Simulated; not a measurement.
# How fast a defect catches a hole: V_La in La₂O₃

A La vacancy (V_La) in La₂O₃ (P3̄m1), in a supercell of 90 atoms. It takes up a hole and goes from charge −1 to 0, without light: the energy goes into the lattice (PBE curves).

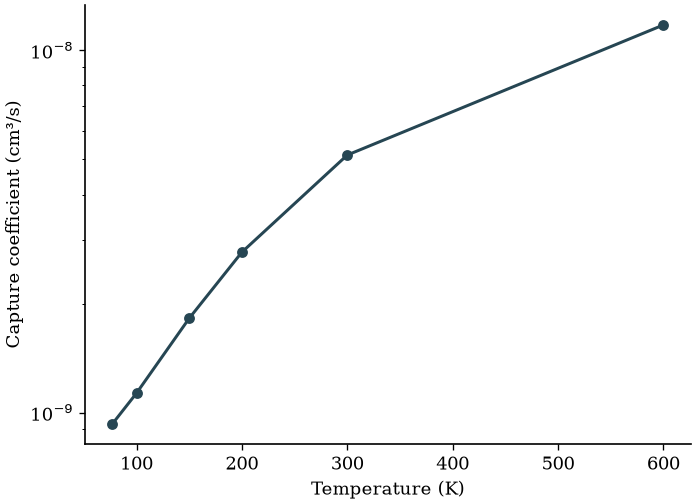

At 300 K the coefficient is 5.1 × 10⁻⁹ cm³/s. With 1 × 10¹⁵ such defects per cm³ a free hole would last about 1.9 × 10⁻⁷ s if nothing else caught it; capture with light isn't counted. From 77 to 600 K it changes by a factor of 13, upwards, as is usual for capture by vibrations. Only one effective coordinate of the defect is counted, no long-range polar vibration of the host. In PBE each capture sets 0.11 eV free, which goes into vibrations; as the gap is too small there, the true figure may well be larger. Such rates depend exponentially on the curves, so errors of a power of ten or more are common, and a semilocal functional misplaces the level.

Values given without a source come from calculations.

Measured cost of this study's runs, whether or not they are used above, all on 4 threads of Arm Neoverse V1, shared host:

| run | level | formula | atoms | charge | k-mesh | cutoff | runs | wall time |
| --- | --- | --- | --- | --- | --- | --- | --- | --- |
| relaxation of atoms | PBE | La35O54 | 89 | -1 | 1×1×1 | 420 eV | 1 | 4.1 min |
| relaxation of atoms | PBE, spin-polarised | La35O54 | 89 | -1 to 0 | 1×1×1 | 420 eV | 3 | 11 to 14 min each |
| relaxation of atoms | PBE | La2O3 | 45 | 0 | 1×1×2 | 420 eV | 1 | 31 s |
| SCF, from a saved state | PBE | La35O54 | 89 | -1 | 1×1×1 | 420 eV | 1 | 24 s |
| SCF, from a saved state | PBE, spin-polarised | La35O54 | 89 | -1 to 0 | 1×1×1 | 420 eV to 820 eV | 24 | 33 s to 17 min each |
| SCF and fields at the nuclei, from a saved state | PBE, spin-polarised | La35O54 | 89 | -1 to 0 | 1×1×1 | 420 eV | 3 | 51 to 62 s each |
| SCF | PBE | La2O3 | 45 | 0 | 1×1×2 | 420 eV | 1 | 15 s |
| SCF and bands | PBE | La2O3 | 5 | 0 | 8×8×5 | 420 eV | 2 | 4.9 to 5.1 s each |
| SCF | PBE, spin-polarised | La35O54 | 89 | 0 | 1×1×1 | 820 eV | 1 | 7.4 min |
| SCF and states at listed k-points, from a saved state | PBE | La2O3 | 5 | 0 | 8×8×5 | 420 eV | 1 | 1.1 s |
| capture-carriers (post-processing) | PBE | La35O54 | 89 | 0 | – | – | 1 | 0.47 s |

Each time is that of one step. Some steps read the files of earlier runs, which need not all be listed here.
